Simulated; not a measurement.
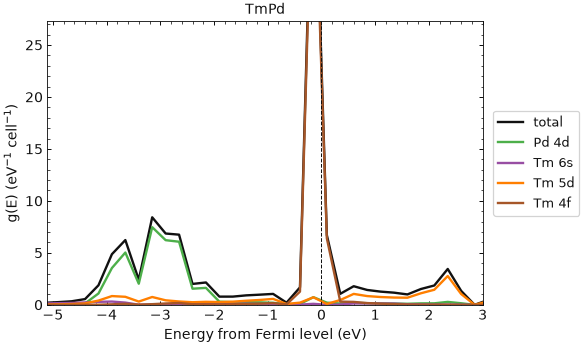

Describe the figure.

Density of states of TmPd, space group Pm-3m (No. 221), 2 atoms in the cell, a database entry, rescaled. DFT with PBE, PAW plane waves, no spin polarisation, 7×7×7 k mesh, 420 eV cutoff, Methfessel-Paxton smearing of 0.018 eV. Energies are counted from the Fermi level. The partial curves are projected on Löwdin-orthogonalised atomic shells.

It is a metal. The density of states at the Fermi level isn't well fixed here: it changes fast, and within 0.3 eV it runs from 2.2 to 48 per eV and cell. Over the range shown, the centre of the Pd 4d weight lies 2.8 eV below the Fermi level, and about 90 % of the shell is filled.

The open f shell carries no moment in this run, so this isn't likely the ground state. This magnetic state lies 184 meV an atom above the lowest one found. The cell is at 6 GPa in this functional. Spin-orbit coupling is left out, which matters for Tm.

The run behind this (2 atoms in its input) needed 17 s on one thread (processor not recorded). The program was a development build.
